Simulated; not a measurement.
**Run report: KHgF3, optical-spectrum calculation**

The run: optical-spectrum calculation of KHgF3 (Cmmm, 5 atoms in the cell). Method and program: DFT PBEsol, scalar-relativistic, plane waves, PAW, no spin polarisation.

The structure derives from an entry of the Crystallography Open Database. Figures and captions count atoms from 1; the log counts them from 0 in places.

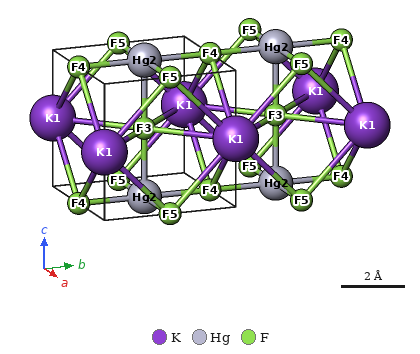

Fig. 1: The input geometry (ball-and-stick view of the cell of the calculation, repeated 1 × 2 × 1, seen slightly off an axis; atoms are numbered from 1 in the order of the input). An atom can appear more than once, as a periodic image.

**The input**
```yaml
crystal:
  lattice:
    - [3.1881503047, -3.1976553445, 0.0]
    - [3.1881503047, 3.1976553445, 0.0]
    - [0.0, 0.0, 4.51505721]
  atoms:
    - { symbol: K, position: [0.0, 0.0, 0.5] }
    - { symbol: Hg, position: [0.5, 0.5, 0.0] }
    - { symbol: F, position: [0.5, 0.5, 0.5] }
    - { symbol: F, position: [0.5, 0.0, 0.0] }
    - { symbol: F, position: [0.0, 0.5, 0.0] }
basis:
  ecutwfc: 420
kpoints:
  mp_grid: { grid: [8, 8, 8] }
hamiltonian:
  xc: pbesol
scf:
  occupations: { method: gaussian, width: 0.02 }
  n_extra_bands: 20
output:
  forces: false
  stress: false
  eigenvalues: true
  optics: { e_range: [0, 14], sigma: 0.1, nscf_kmesh: { grid: [12, 12, 12] } }
checkpoint:
  read: start.run
  write: ck
  compress: false
  write_wavefunctions: false
  write_every: 100000
```

Hardware: 1 thread of Arm Neoverse V2, 24 GiB of memory available, shared host.

Launched with:
```bash
dft run input.yaml --threads 1 --pin off --max-ram 2560MiB --backend cpu --events-out ev --progress --plain --runs-dir out
```

**The program's output**
```
Warning: checkpoint.read: basis.xc_grid differs: saved 2, current 1 (points along each axis for each point of the dense box; where the key is left out runs that use forces, runs that use the stress, dielectric runs by a finite field, finite-displacement phonons, runs of phonons.displacement_patterns under a GGA or a meta-GGA, phonons by method: dfpt, dielectric runs by the response, runs on support functions, runs on PAW files under a meta-GGA or a hybrid on one, runs at kind: all_electron or under a hybrid on a GGA, runs under a text's formulas of a gradient, and runs on PAW files that evaluate rPW86 or Becke's exchange or LYP's correlation can take a finer level, which can go by the root key accuracy; a number is taken as typed: the saved number, typed, holds this deck to the state's level, where the deck is accepted there); the SCF iterates at this deck's level from the saved density; a trajectory continued from that state goes on on another energy surface; basis.xc_grid: 2, typed and accepted, keeps it on the saved one
scf.n_extra_bands = 20 over 25 filled bands (N_el = 50.0): the run solves 45 bands
Engine: dft, aarch64-unknown-linux-gnu
Pseudopotentials: kind: paw
Pseudopotential: K, paw, valence charge 9, recommended cutoff 420 eV (normal), K.paw
Pseudopotential: Hg, paw, valence charge 20, recommended cutoff 420 eV (normal), Hg.paw
Pseudopotential: F, paw, valence charge 7, recommended cutoff 420 eV (normal), F.paw
Functional definition: PBEsol
  exchange = pbesol_x
  correlation = pbesol_c
Crystal: 5 atoms, lattice volume = 92.058 Å³
Basis set: ecut = 420 eV, 1811 PW (Γ)
Bands: 45, of which v1, the nominal top of the filled ones, is band 25 counted from 1 (24 counted from 0)
Symmetry: 8 space group operations
Space group: Cmmm (ITA 65), of the structure as read, at distance tolerance 4.5e-5 Å
k-points: 105 of 512
Non-local potential: K, projectors of the file, l = 0: 3, l = 1: 2, l = 2: 2
Non-local potential: Hg, projectors of the file, l = 0: 3, l = 1: 2, l = 2: 2, l = 3: 1
Non-local potential: F, projectors of the file, l = 0: 2, l = 1: 2, l = 2: 1
PAW form: soft (Blöchl's): semilocal exchange-correlation on the pseudo side does not see the compensation charge
PAW frozen core: K, regenerated for the run's functional, and the local potential with it (the file was generated under x = pbe(κ = 0.804, μ = 0.2195149727645171), c = pbe(β = 0.06672455060314922))
PAW frozen core: Hg, regenerated for the run's functional, and the local potential with it (the file was generated under x = pbe(κ = 0.804, μ = 0.2195149727645171), c = pbe(β = 0.06672455060314922))
PAW frozen core: F, regenerated for the run's functional, and the local potential with it (the file was generated under x = pbe(κ = 0.804, μ = 0.2195149727645171), c = pbe(β = 0.06672455060314922))
PAW one-centre angular grid: K, 110 points (default); XC on 64 Gauss nodes
PAW one-centre angular grid: Hg, 590 points (default); XC on 64 Gauss nodes
PAW one-centre angular grid: F, 110 points (default); XC on 64 Gauss nodes
Initial density: read from a saved state, or passed on in memory by an earlier SCF of this step, an earlier step, the calling program or the single point that the run made first
Initial wavefunctions: pseudopotential atomic-orbital guess
Functional: x = pbesol(κ = 0.804, μ = 0.12345679012345678), c = pbesol(β = 0.046)
iter 1 solved again at ethr=2.90e-7 eV; its pass at ethr=3.10e-3 eV (dr2=1.45e-4 eV) is discarded
SCF iter   1: F=—  HF=-17586.590081 eV  |F-HF|=—  |Δ(HF+E_count)|=         —  Δρ=1.40e-5  dr2=9.43e-8  ethr=2.90e-7  ⟨swp⟩=6.6  Hψ=36262  notcnv=0  defer=7
eigensolver tolerance schedule: the retry pair's looser diagonalisation over-reported the residual by 1533.38 of it (diagonalisation noise at 0.17 of the residual, at the tolerance the schedule requests for it); recorded, not acted on — ethr = c·dr2/N_el stays at c = 1.0e-1
preconditioner: auto → Resta (q_TF=auto, 2.464 Å⁻¹)  ε∞=2.5  [insulator: Δε(μ)=0.396 eV  Ē_g=19.952 eV  σ=0.020 eV  W_gap=1.00  n_scr=26 (ndim 8)  ℏωp=24.5 eV  f_vac=0.185  D(μ)=0.00/eV (n_scr^D=0)  ε∞_Penn≈2.5]
SCF iter   2: F=—  HF=-17586.590082 eV  |F-HF|=—  |Δ(HF+E_count)|=   1.23e-6  Δρ=6.31e-6  dr2=1.91e-8  ethr=1.89e-10  ⟨swp⟩=2.0  Hψ=6975  notcnv=0  defer=4
SCF iter   3: F=—  HF=-17586.590082 eV  |F-HF|=—  |Δ(HF+E_count)|=   1.07e-8  Δρ=3.20e-6  dr2=3.64e-9  ethr=3.82e-11  ⟨swp⟩=2.0  Hψ=6169  notcnv=0  defer=4
SCF iter   4: F=—  HF=-17586.590082 eV  |F-HF|=—  |Δ(HF+E_count)|=   1.26e-8  Δρ=1.35e-6  dr2=9.74e-10  ethr=7.28e-12  ⟨swp⟩=2.0  Hψ=6581  notcnv=0  defer=4
SCF iter   5: F=—  HF=-17586.590082 eV  |F-HF|=—  |Δ(HF+E_count)|=  7.89e-10  Δρ=2.07e-7  dr2=5.28e-11  ethr=1.95e-12  ⟨swp⟩=2.1  Hψ=6063  notcnv=0  defer=4
SCF iter   6: F=-17586.590082 eV  HF=-17586.590082 eV  |F-HF|=7.28e-12  |Δ(HF+E_count)|=  4.00e-11  Δρ=1.15e-7  dr2=7.34e-12  ethr=1.00e-12  ⟨swp⟩=3.7  Hψ=10213  notcnv=0
SCF 1 converged in 6 iterations: F = -17586.590082 eV  dr2 = 7.34e-12
  greatest PAW one-centre occupation: 1.000 electrons in one spin orbital (limit 2), on the Hg atom at site 1 (counted from 0), in its partial waves of l = 0
```

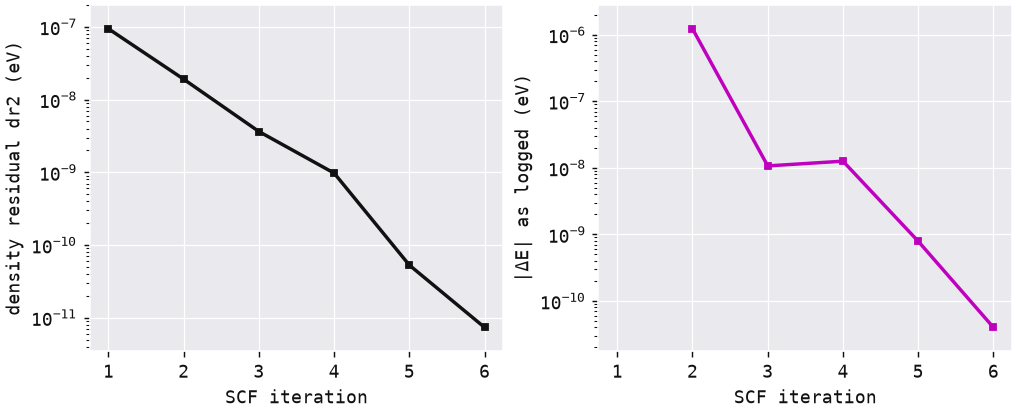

Fig. 2: Convergence of the self-consistent field: density residual dr2 and size of the energy change against the SCF iteration. The residual falls at every step.

```
NSCF: frozen V_eff on 301 k-points
Optics k sum: 0 of 301 k-points
Optics k sum: 16 of 301 k-points
Optics k sum: 31 of 301 k-points
Optics k sum: 46 of 301 k-points
Optics k sum: 61 of 301 k-points
Optics k sum: 76 of 301 k-points
Optics k sum: 91 of 301 k-points
Optics k sum: 106 of 301 k-points
Optics k sum: 121 of 301 k-points
Optics k sum: 136 of 301 k-points
Optics k sum: 151 of 301 k-points
Optics k sum: 166 of 301 k-points
Optics k sum: 181 of 301 k-points
Optics k sum: 196 of 301 k-points
Optics k sum: 211 of 301 k-points
Optics k sum: 226 of 301 k-points
Optics k sum: 241 of 301 k-points
Optics k sum: 256 of 301 k-points
Optics k sum: 271 of 301 k-points
Optics k sum: 286 of 301 k-points
Optics k sum: 301 of 301 k-points
Optics k sum: 0 of 301 k-points
Optics k sum: 16 of 301 k-points
Optics k sum: 31 of 301 k-points
Optics k sum: 46 of 301 k-points
Optics k sum: 61 of 301 k-points
Optics k sum: 76 of 301 k-points
Optics k sum: 91 of 301 k-points
Optics k sum: 106 of 301 k-points
Optics k sum: 121 of 301 k-points
Optics k sum: 136 of 301 k-points
Optics k sum: 151 of 301 k-points
Optics k sum: 166 of 301 k-points
Optics k sum: 181 of 301 k-points
Optics k sum: 196 of 301 k-points
Optics k sum: 211 of 301 k-points
Optics k sum: 226 of 301 k-points
Optics k sum: 241 of 301 k-points
Optics k sum: 256 of 301 k-points
Optics k sum: 271 of 301 k-points
Optics k sum: 286 of 301 k-points
Optics k sum: 301 of 301 k-points
NSCF: frozen V_eff on 1 k-points
NSCF: frozen V_eff on 1 k-points
SCF converged after 6 iterations
Free energy (F): -17586.590082 eV
Harris-Foulkes:  -17586.590082 eV  (|F-HF|=7.28e-12)
Internal energy: -17586.590082 eV  (E = F + TS)
E sigma→0 (E₀):  -17586.590082 eV
Fermi energy:    4.748834 eV
--- Per-component energies (eV) ---
  E_band       = -721.989927
  E_kinetic    = 1471.476275
  E_local      = -6068.147382  (includes V_loc(G=0)·N_el)
  E_nonlocal   = 315.734662
  E_hartree    = 2476.542558
  E_xc         = -585.470775
  E_vxc        = -725.755314  (∫ρ·V_xc dr)
  E_paw        = -11143.099023  (= ΣΔE_a)
  E_vpaw       = -668.390451  (= ΣTr[D̂ρ^β])
  E_aug_tail   = 0.007062  (compensation charges beyond the density's cutoff)
  E_ewald      = -4054.197323
  E_core_change = 0.563864  (= ΣΔE_core)
  E_smearing   = -0.000000  (= −TS)
  E_closure    = 0.000000  (closes the sum)
  Σ components = -17586.590082   (vs F -17586.590082, Δ=0.00e0)
--- Band table (eV; the first three rows and the last of 105) ---
  k-point 0: bands = ["-107.9039", "-56.3913", "-56.3909", "-56.3905", "-23.9646", "-17.1058", "-16.8449", "-16.8443", "-7.4853", "-7.4850", "-7.4848", "0.0093", "0.0101", "0.0106", "0.3136", "0.3155", "0.3188", "0.5583", "0.5585", "1.8837", "1.8872", "1.8879", "1.8941", "1.8960", "1.8997", "4.9454", "11.0064", "11.8557", "11.8559", "13.8499", "13.8517", "13.8540", "14.9515", "14.9640", "14.9738", "20.4640", "20.4646", "21.6401", "21.6630", "21.6824", "21.7560", "21.7701", "21.7855", "22.2930", "22.3052"]
  k-point 1: bands = ["-107.9039", "-56.3913", "-56.3910", "-56.3905", "-23.9641", "-17.0938", "-16.8448", "-16.8440", "-7.4878", "-7.4840", "-7.4835", "-0.4794", "-0.0793", "-0.0784", "0.0109", "0.3506", "0.3557", "0.5587", "1.1522", "1.8712", "1.8814", "1.8928", "1.9369", "1.9645", "1.9663", "5.2690", "11.0435", "11.9249", "11.9403", "13.7134", "13.7244", "13.8592", "14.9844", "15.1785", "15.1928", "19.8798", "20.3538", "20.3824", "20.4657", "21.4988", "21.7285", "22.0694", "22.3373", "22.3850", "23.1499"]
  k-point 2: bands = ["-107.9039", "-56.3913", "-56.3911", "-56.3905", "-23.9629", "-17.0651", "-16.8438", "-16.8432", "-7.4944", "-7.4808", "-7.4803", "-1.2929", "-0.2374", "-0.2365", "0.0128", "0.3939", "0.3989", "0.5596", "1.3801", "1.8337", "1.8695", "1.8812", "2.1346", "2.1358", "2.1363", "6.1144", "10.9169", "12.1518", "12.3083", "13.4799", "13.4996", "13.8777", "15.0449", "15.6894", "15.6922", "18.7622", "19.1208", "19.1460", "20.4693", "21.0161", "21.5213", "21.5377", "22.6473", "22.6954", "24.0294"]
  k-point 104: bands = ["-107.9039", "-56.3915", "-56.3912", "-56.3907", "-23.9561", "-16.8383", "-16.8382", "-16.8361", "-7.5345", "-7.5344", "-7.5343", "-2.0702", "-2.0693", "-1.8908", "-0.8046", "-0.8033", "-0.8028", "2.2513", "2.2523", "2.2526", "2.3697", "2.3700", "2.3703", "4.5486", "4.5492", "10.2407", "11.0417", "11.0495", "11.0569", "13.3637", "14.5345", "14.5456", "14.5568", "14.7988", "14.7992", "16.2886", "16.2980", "16.3061", "22.3065", "22.3071", "22.3098", "24.5748", "24.6031", "24.6229", "24.6360"]
```

**Summary**

```tsv
quantity	value
outcome	converged
space group (tolerance 0.01 Å)	Cmmm (65)
electrons treated	50
free energy	−17586.5901 eV
Fermi energy	4.749 eV
gap on the k-point mesh	0.40 eV
wall time	7.5 min
peak memory	1.7 GiB
```

**Remarks**

Spin–orbit coupling is left out, which matters for Hg.
